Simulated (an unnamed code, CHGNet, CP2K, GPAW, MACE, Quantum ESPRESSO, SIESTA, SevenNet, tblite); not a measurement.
## MgAl2C2 (P-3m1) (90 atoms) in GPAW

How do the settings of GPAW change the result for MgAl2C2 (P-3m1) (90 atoms)? A plane-wave run serves as the yardstick.

Calculated with GPAW 26.7.0; the method is named at each step.

### Step 1. The structure

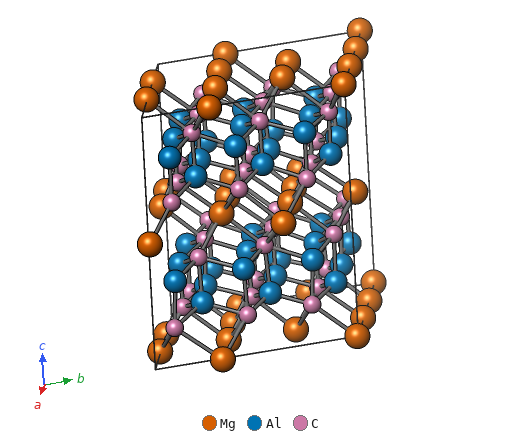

Start, viewed slightly off an axis; magnesium orange, aluminium blue, carbon pink. Bonds to atoms that aren't drawn are left out. Some periodic images of atoms are drawn too.

The cell holds 90 atoms: 18 Mg, 36 Al and 36 C. Its edges and angles: a = 10.131 Å, b = 10.131 Å, c = 11.634 Å, α = 90.0°, β = 90.0°, γ = 120.0°. It derives from MgAl2C2 (P-3m1), repeated 3×3×2. MgAl2C2, space group P-3m1, structure from the Crystallography Open Database, 3 x 3 x 2 conventional cells; every coordinate displaced by a Gaussian of 0.01 Å. Then every atom was moved at random, 0.05 Å r.m.s. a Cartesian component.

The yardstick, on the same geometry:

| Property | Result |
| --- | --- |
| method | Kohn-Sham DFT, PBE, PAW, plane waves (unnamed code); cutoff 420 eV, Γ point, fermi-dirac smearing of 0.05 eV; PAW set soft_2 |
| r.m.s. force component | 1.39 eV/Å |
| longest force | 4.947 eV/Å |
| pressure | 3.651 GPa |
| gap (highest filled to lowest empty level) | 1.826 eV |
| SCF cycles | 8 |
| time | 9.1 s on 4 threads of Arm Neoverse V2, shared host |
| CPU time | 34 s |

### Step 2. PBE, LCAO dzp, h 0.2 Å

Method: Kohn-Sham DFT, PBE, PAW, atomic orbitals (dzp).

run.py

```python
import numpy as np
from ase.io import read
from gpaw import GPAW, FermiDirac

atoms = read("structure.xyz")
atoms.calc = GPAW(
    mode="lcao",
    basis="dzp",
    h=0.2,
    xc="PBE",
    kpts={"size": (1, 1, 1), "gamma": True},
    occupations=FermiDirac(0.05),
    maxiter=200,
    symmetry={"point_group": False},
    txt="gpaw.txt",
)
energy = atoms.get_potential_energy(force_consistent=True)
forces = atoms.get_forces()
print(f"energy {energy:.6f} eV")
print("forces (eV/A)")
for i, (a, f) in enumerate(zip(atoms, forces)):
    print(f"{i:4d} {a.symbol:2s} {f[0]:10.5f} {f[1]:10.5f} {f[2]:10.5f}")
print(f"Fermi level {atoms.calc.get_fermi_level():.4f} eV")
for k in range(len(atoms.calc.get_ibz_k_points())):
    for s in range(atoms.calc.get_number_of_spins()):
        e = atoms.calc.get_eigenvalues(kpt=k, spin=s)
        n = np.searchsorted(e, atoms.calc.get_fermi_level())
        print(f"k {k} spin {s} levels about the Fermi level:", np.round(e[max(n - 6, 0):n], 4).tolist(), "|", np.round(e[n:n + 6], 4).tolist())
```

structure.xyz

```xyz
90
Lattice="10.13100 0.00000 0.00000 -5.06550 8.77370 0.00000 0.00000 0.00000 11.63400" Properties=species:S:1:pos:R:3 pbc="T T T"
Mg -5.02766 8.73115 0.01384
Al 0.05896 1.92513 2.14799
Al 1.75352 1.01994 3.69368
C -0.00957 1.89766 4.36054
C 1.61144 1.02266 1.47833
Mg 10.06540 0.05273 5.76779
Al -0.05886 1.97584 7.98372
Al 1.65844 1.00459 9.41796
C 0.00426 1.93267 10.19697
C 1.72723 0.86842 7.37526
Mg 8.44819 2.91313 11.59526
Al -1.65662 4.84256 2.06294
Al -0.01459 3.84499 3.62062
C -1.60637 4.83168 4.32494
C -0.02811 3.85385 1.54907
Mg -1.62066 2.93200 5.86621
Al -1.60546 4.88116 7.99500
Al 0.03070 3.75795 9.42447
C -1.69289 4.95275 9.97569
C -0.02011 3.88052 7.33652
Mg -3.36228 5.91751 0.06608
Al -3.43578 7.89466 2.25141
Al -1.68630 6.81857 3.57920
C -3.34247 7.81640 4.33297
C -1.68858 6.94131 1.51998
Mg -3.32059 5.82547 5.74941
Al -3.33923 7.76692 8.04107
Al -1.76821 6.83866 9.42645
C -3.39601 7.80315 10.21267
C -1.61336 6.78295 7.44529
Mg 3.36273 0.00851 11.61399
Al 3.33062 1.88907 2.16532
Al 5.13753 0.92299 3.64109
C 3.35898 1.96171 4.30563
C 5.05973 0.96441 1.62504
Mg 3.30058 0.10020 5.85981
Al 3.35665 1.90907 7.97325
Al 5.12725 0.98046 9.40167
C 3.27864 1.97242 10.05783
C 5.05284 1.00529 7.38270
Mg 1.66326 2.88260 11.61329
Al 1.62648 4.90090 2.08260
Al 3.33705 3.86955 3.65436
C 1.68620 4.91468 4.30458
C 3.40711 3.93527 1.60247
Mg 1.66802 2.94191 5.79920
Al 1.71903 4.92380 7.95068
Al 3.31547 3.89851 9.46310
C 1.73443 4.79606 10.16951
C 3.36461 3.92816 7.36013
Mg -0.03090 5.85750 11.52441
Al 0.06271 7.76630 2.11436
Al 1.78108 6.78549 3.57350
C 0.07730 7.85632 4.33227
C 1.65444 6.80427 1.50032
Mg 0.06854 5.81670 5.72625
[... 30 atom lines left out ...]
Al 3.37621 7.82711 8.03607
Al 5.05233 6.85437 9.47252
C 3.44667 7.85457 10.00466
C 5.10192 6.85533 7.34745
```

The run is started by

```
OMP_NUM_THREADS=1 python run.py > output.txt
```

The log of the run:

```text
energy -461.288576 eV
forces (eV/A)
   0 Mg   -0.24422    0.20461   -0.26002
   1 Al   -1.79470   -0.42423   -1.97268
   2 Al   -1.30391   -0.24521    3.19653
   3 C     0.10635    0.47206   -1.83826
   4 C     1.38161   -0.66261    1.22829
   5 Mg    0.36632   -0.51056    0.49932
   6 Al    1.96195   -0.91300   -4.41651
   7 Al    0.02333   -0.77222    3.29237
   8 C    -0.25991   -0.00570   -1.78811
   9 C    -0.66940    1.39976    0.77609
  10 Mg   -0.17943   -0.17387    0.03820
  11 Al   -0.32869    0.84922   -1.07780
  12 Al    0.33556    0.46343    3.08907
  13 C    -0.81508    0.53891   -1.46352
  14 C     0.27725    0.03570    0.31419
  15 Mg   -0.41016   -0.01771   -0.45207
  16 Al   -0.84247    0.22470   -2.71217
  17 Al    0.25083    2.91324    3.46199
  18 C     0.27781   -1.73889    0.52539
  19 C     0.88441   -0.33430    0.95873
  20 Mg   -0.01627   -0.09701   -0.61887
  21 Al    1.31944   -0.38557   -3.73307
  22 Al    0.80246    0.17542    3.24220
  23 C    -0.22928    0.06426   -1.72655
[...]
82 Al    0.02157   -1.91449    4.71153
  83 C     0.20265    0.10475   -1.86034
  84 C    -0.56806    1.33608    0.62925
  85 Mg    0.83194   -0.20321   -0.38720
  86 Al    0.74160   -0.58194   -4.38629
  87 Al    0.63129   -0.56735    2.35962
  88 C    -1.39892   -0.15728   -0.01165
  89 C    -0.51200   -0.24606    1.40243
Fermi level 8.1581 eV
k 0 spin 0 levels about the Fermi level: [6.7464, 6.7703, 7.0956, 7.1089, 7.2512, 7.2519] | [9.0446, 9.0895, 9.4075, 9.503, 9.5721, 9.6006]
```

gpaw.txt:

```text
Input parameters:
  mode=LCAO(),
  basis={'default': 'dzp'},
  h=0.2,
  kpts=MonkhorstPack(size=(1, 1, 1), gamma=True),
  maxiter=200,
  occupations=Occupations(name='fermi-dirac', width=0.05, fixmagmom=False),
  symmetry=Symmetry(point_group=False),
  xc=XC(name='PBE')
Unit cell  # Å
| periodic |         x |        y |         z |   lengths |     angles |
|----------|-----------|----------|-----------|-----------|------------|
|      yes | 10.131000 | 0.000000 |  0.000000 | 10.131000 |  90.000000 |
|      yes | -5.065500 | 8.773700 |  0.000000 | 10.130997 |  90.000000 |
|      yes |  0.000000 | 0.000000 | 11.634000 | 11.634000 | 120.000010 |
Number of symmetries: 1
Symmetry operations  # r_c * U_cc + t_c -> r_c
|   | kind |            matrix            |
|---|------|------------------------------|
| 0 |  E   |  1, 0, 0,  0, 1, 0,  0, 0, 1 |
BZ-sampling:
  Number of BZ points: 1
  Number of IBZ points: 1
  Monkhorst-Pack size: [1, 1, 1]
  Monkhorst-Pack shift: [0, 0, 0]
[... lines left out ...]
eigensolver:
density mixing:
  MSR1-Mixer
occupation numbers:
  Fermi-Dirac:
    width: 0.0500  # eV
FastPoissonSolver using
    Stencil: 8*3+1=25 point O(h^6) finite-difference Laplacian
xc functional:
  name: PBE with 2 nearest neighbor stencil
interpolation: tri-quintic # 5. degree polynomial
convergence criteria:
- Maximum [total energy] change in last 3 cyles: 0.0005 eV / valence electron
- Maximum integral of absolute [dens]ity change: 0.0001 electrons / valence electron
- Maximum integral of absolute [eigenst]ate change: 4e-08 eV^2 / valence electron
maximum number of iterations: 200
SCF iterations
|iter     |      energy | eigst |  dens |
|---------|-------------|-------|-------|
|iter:   1| -504.663959 |      c|       |
|iter:   2| -493.605076 |      c| -0.76 |
|iter:   3| -461.061363 |      c| -0.81 |
|iter:   4| -462.040582 |      c| -1.44 |
|iter:   5| -461.880846 |      c| -1.70 |
|iter:   6| -461.304294 |      c| -1.80 |
|iter:   7| -461.288870 |      c| -2.65 |
|iter:   8| -461.288838c|      c| -3.38 |
|iter:   9| -461.288580c|      c| -3.61 |
|iter:  10| -461.288575c|      c| -4.06c|
Converged in 10 steps
Energy contributions relative to reference atoms: (reference = -372811.457689)
Energy contributions:
  Kinetic:         671.024759
  Coulomb:        -470.373772
  Zero:              5.326574
  External:          0.000000
  Xc:             -667.266137
  Entropy:          -0.000000
  Spinorbit:         0.000000
  ----------------------------
  Free energy:    -461.288576
  Extrapolated:   -461.288575
dipole moment: (-25.008832, 0.468799, 14.321127)  # |e|*Ang
Fermi level: 8.158
Eigenvalues  # (at kpt = [0.000, 0.000, 0.000])
| band index |      eig [eV] | occ [0-2] |
|------------|---------------|-----------|
|          0 |       -68.373 |     2.000 |
|        ... |               |           |
|        208 |         6.679 |     2.000 |
|        209 |         6.718 |     2.000 |
[...]
|        223 |         9.672 |     0.000 |
|        ... |               |           |
|        263 |        12.466 |     0.000 |
Gap: 1.793 eV
Transition (v -> c):
  (s=0, k=0, n=215, [0.00, 0.00, 0.00]) -> (s=0, k=0, n=216, [0.00, 0.00, 0.00])
No difference between direct/indirect transitions
```

Hardware: 1 thread of Arm Neoverse V2, shared host.

Banners, paths, timers and routine set-up lines are dropped from the logs unmarked, and long logs keep their key lines alone; longer cuts are marked.

Against the reference:

| Item | Value |
| --- | --- |
| r.m.s. force component | 1.405 eV/Å |
| r.m.s. difference of force components | 96.04 meV/Å |
| longest difference of force vectors | 286.2 meV/Å |
| force difference over r.m.s. force | 6.91 % |
| slope of forces against the reference's | 1.009 |
| correlation of force components | 0.9977 |
| gap (highest filled to lowest empty level) | 1.793 eV |
| gap difference | -0.033 eV |

Length of the force difference by element (eV/Å):

| element | atoms | mean | most |
| --- | --- | --- | --- |
| Al | 36 | 0.098 | 0.20 |
| C | 36 | 0.24 | 0.29 |
| Mg | 18 | 0.054 | 0.097 |

Levels nearest the highest filled one (eV from it): -0.51, -0.48, -0.16, -0.14, 0.00, 0.00, 1.79, 1.84, 2.16, 2.25, 2.32, 2.35.

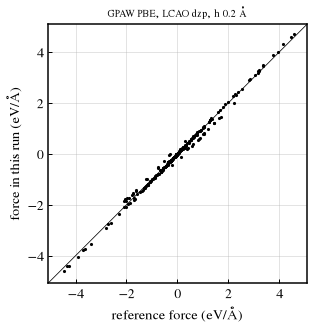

Force components against those of the reference; the line marks equality.

Local excerpt of 13 atoms (numbers count through the whole input) about Mg26, picked at random; x, y, z are measured from there.

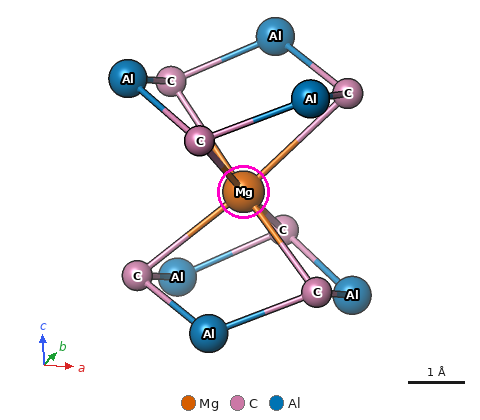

The atoms of the table, within 3.1 Å (arrows a, b, c point along x, y, z); some may hide others; the central atom is ringed.

```
atom      x      y      z  distance (Å)  bonds     Fx     Fy  Fz (eV/Å)
Mg26   0.00   0.00   0.00          0.00      6  -0.46   0.15       0.64
 C74  -1.70  -1.04  -1.39          2.43      7  -0.43   1.39      -1.61
 C14   1.71  -0.99  -1.42          2.44      7  -0.82   0.54      -1.46
 C24  -0.02   1.99  -1.42          2.44      7  -0.23   0.06      -1.73
 C80  -0.08  -1.91   1.62          2.50      7   0.47  -0.30       0.58
 C90  -1.71   1.03   1.60          2.56      7  -0.51  -0.25       1.40
 C30   1.71   0.96   1.70          2.59      7  -0.64   1.02      -0.11
Al73  -0.04  -1.90  -2.06          2.80      4   0.28  -0.32       2.31
Al23   1.63   0.99  -2.17          2.89      4   0.80   0.18       3.24
Al83  -1.75   1.08  -2.15          2.98      4   0.02  -1.91       4.71
Al17   1.72  -0.94   2.25          2.98      4  -0.84   0.22      -2.71
Al27  -0.02   1.94   2.29          3.00      4  -1.07  -0.07      -3.79
Al77  -1.78  -0.94   2.32          3.08      4   0.18   0.56      -4.03
```

Atoms are counted from 1 here, from 0 in the log.

Forces lie 6.9 % from the reference's.

### Step 3. PBE, LCAO sz(dzp), h 0.2 Å

Method: Kohn-Sham DFT, PBE, PAW, atomic orbitals (sz(dzp)).

Edit run.py of step 2 so:

```diff
@@ -7,3 +7,3 @@
     mode="lcao",
-    basis="dzp",
+    basis="sz(dzp)",
     h=0.2,
```

structure.xyz is that of step 2.

The log of the run:

```text
energy -406.575161 eV
forces (eV/A)
   0 Mg   -0.24984    0.24723   -0.32291
   1 Al   -2.09550   -0.45896   -2.90682
   2 Al   -1.43436   -0.39713    4.10763
   3 C     0.11882    0.43939   -1.30321
   4 C     1.38685   -0.70553    0.69901
   5 Mg    0.37659   -0.56218    0.64359
   6 Al    2.32787   -1.10809   -5.44901
   7 Al   -0.19433   -0.83861    4.50020
   8 C    -0.14743   -0.08370   -1.12091
   9 C    -0.70104    1.39937    0.14390
  10 Mg   -0.24153   -0.26988    0.01769
  11 Al   -0.39624    1.01883   -1.99991
[...]
85 Mg    0.98200   -0.15969   -0.47514
  86 Al    0.64096   -0.60370   -5.79870
  87 Al    0.70342   -0.64513    3.58475
  88 C    -1.40509   -0.10774    0.68403
  89 C    -0.56677   -0.29613    0.87587
Fermi level 9.2123 eV
k 0 spin 0 levels about the Fermi level: [7.3616, 7.6065, 8.0709, 8.0888, 8.2314, 8.2475] | [10.1678, 10.2053, 10.8519, 11.0458, 11.1978, 11.219]
```

gpaw.txt:

```text
Input parameters:
  mode=LCAO(),
  basis={'default': 'sz(dzp)'},
  h=0.2,
  kpts=MonkhorstPack(size=(1, 1, 1), gamma=True),
  maxiter=200,
  occupations=Occupations(name='fermi-dirac', width=0.05, fixmagmom=False),
  symmetry=Symmetry(point_group=False),
  xc=XC(name='PBE')
[... lines left out ...]
  Fermi-Dirac:
[... lines left out ...]
convergence criteria:
- Maximum [total energy] change in last 3 cyles: 0.0005 eV / valence electron
[... lines left out ...]
Converged in 10 steps
[... lines left out ...]
  Free energy:    -406.575161
[... lines left out ...]
Fermi level: 9.212
[... lines left out ...]
|          0 |       -68.529 |     2.000 |
|        ... |               |           |
|        208 |         7.290 |     2.000 |
|        209 |         7.330 |     2.000 |
[...]
|        223 |        11.349 |     0.000 |
|        ... |               |           |
|        263 |        14.044 |     0.000 |
Gap: 1.920 eV
Transition (v -> c):
  (s=0, k=0, n=215, [0.00, 0.00, 0.00]) -> (s=0, k=0, n=216, [0.00, 0.00, 0.00])
No difference between direct/indirect transitions
```

Numbers from this run, and their distance from the reference:

* r.m.s. force component: 1.771 eV/Å
* r.m.s. difference of force components: 562 meV/Å
* longest difference of force vectors: 1784 meV/Å
* force difference over r.m.s. force: 40.43 %
* slope of forces against the reference's: 1.23
* correlation of force components: 0.9653
* gap (highest filled to lowest empty level): 1.92 eV
* gap difference: 0.0946 eV

This is a coarse setting, run to see what it loses.

Against the first run (6.9 %), the force difference from the reference is 40 %, with 432 basis functions against 1278: the smaller basis costs accuracy.

### Step 4. LDA, LCAO dzp, h 0.2 Å

Method: Kohn-Sham DFT, LDA, PAW, atomic orbitals (dzp).

Edit run.py of step 3 so:

```diff
@@ -7,5 +7,5 @@
     mode="lcao",
-    basis="sz(dzp)",
+    basis="dzp",
     h=0.2,
-    xc="PBE",
+    xc="LDA",
     kpts={"size": (1, 1, 1), "gamma": True},
```

structure.xyz is that of step 3.

The log of the run:

```text
energy -518.030895 eV
forces (eV/A)
   0 Mg   -0.21465    0.20861   -0.25507
   1 Al   -1.70479   -0.41025   -1.97900
   2 Al   -1.24685   -0.23637    3.16541
   3 C     0.12130    0.46430   -2.01040
   4 C     1.32369   -0.62069    1.45636
   5 Mg    0.33661   -0.47830    0.47057
   6 Al    1.87178   -0.88094   -4.33878
   7 Al    0.05917   -0.73607    3.23415
   8 C    -0.26433    0.03444   -2.02150
   9 C    -0.60079    1.36442    1.02099
  10 Mg   -0.14861   -0.18601    0.01869
  11 Al   -0.33648    0.78835   -1.07881
  12 Al    0.29994    0.47598    3.03494
  13 C    -0.79484    0.51270   -1.64520
  14 C     0.25400    0.05073    0.56881
  15 Mg   -0.36178   -0.01504   -0.41620
  16 Al   -0.81092    0.25957   -2.62315
  17 Al    0.24093    2.83222    3.38373
  18 C     0.27637   -1.69439    0.25453
  19 C     0.83400   -0.37059    1.19238
  20 Mg   -0.02610   -0.05780   -0.57634
  21 Al    1.28876   -0.39588   -3.65191
  22 Al    0.77208    0.18859    3.16172
  23 C    -0.22842    0.08122   -1.96915
[...]
82 Al    0.02147   -1.84519    4.58184
  83 C     0.22056    0.09518   -2.07764
  84 C    -0.55877    1.30549    0.89807
  85 Mg    0.77282   -0.18289   -0.36409
  86 Al    0.76436   -0.56241   -4.24760
  87 Al    0.59164   -0.53821    2.31231
  88 C    -1.34402   -0.16532   -0.32023
  89 C    -0.50775   -0.22866    1.64552
Fermi level 7.8927 eV
k 0 spin 0 levels about the Fermi level: [6.5048, 6.5291, 6.8652, 6.8791, 7.0232, 7.024] | [8.7426, 8.7849, 9.1481, 9.2429, 9.3181, 9.3414]
```

gpaw.txt:

```text
Input parameters:
  mode=LCAO(),
  basis={'default': 'dzp'},
  h=0.2,
  kpts=MonkhorstPack(size=(1, 1, 1), gamma=True),
  maxiter=200,
  occupations=Occupations(name='fermi-dirac', width=0.05, fixmagmom=False),
  symmetry=Symmetry(point_group=False),
  xc=XC(name='LDA')
Unit cell  # Å
| periodic |         x |        y |         z |   lengths |     angles |
[... lines left out ...]
  Fermi-Dirac:
[... lines left out ...]
convergence criteria:
- Maximum [total energy] change in last 3 cyles: 0.0005 eV / valence electron
[... lines left out ...]
Converged in 11 steps
[... lines left out ...]
  Free energy:    -518.030895
  Extrapolated:   -518.030895
dipole moment: (-25.186338, 0.470275, 14.419550)  # |e|*Ang
Fermi level: 7.893
Eigenvalues  # (at kpt = [0.000, 0.000, 0.000])
| band index |      eig [eV] | occ [0-2] |
|------------|---------------|-----------|
|          0 |       -67.869 |     2.000 |
|        ... |               |           |
|        208 |         6.444 |     2.000 |
|        209 |         6.482 |     2.000 |
[...]
|        223 |         9.416 |     0.000 |
|        ... |               |           |
|        263 |        12.184 |     0.000 |
Gap: 1.719 eV
Transition (v -> c):
  (s=0, k=0, n=215, [0.00, 0.00, 0.00]) -> (s=0, k=0, n=216, [0.00, 0.00, 0.00])
No difference between direct/indirect transitions
```

Against the reference:

| Property | Result |
| --- | --- |
| r.m.s. force component | 1.393 eV/Å |
| r.m.s. difference of force components | 13.84 meV/Å |
| longest difference of force vectors | 51.83 meV/Å |
| force difference over r.m.s. force | 0.9954 % |
| slope of forces against the reference's | 1.002 |
| correlation of force components | 1 |
| gap (highest filled to lowest empty level) | 1.719 eV |
| gap difference | -0.1071 eV |

Against the first run (6.9 %), the force difference from the reference is 1.00 %; another functional landing nearer a PBE reference means that errors partly cancel.

[end of part 1 of 2]

[Also dropped from logs without a mark: logging warnings of Python, and SIESTA's first energy breakdown and zero terms.]

[Logs are printed without paths, hosts, clocks, repeated set-up lines and the standing remarks that a program may print on its own settings, such as how far it seeks lower states.]

[Hosts, paths, dates, database ids (printed as entryN), source tags and the programs' standing remarks are cut or masked in the printed files.]

[This study's Quantum ESPRESSO runs used version 7.5.]
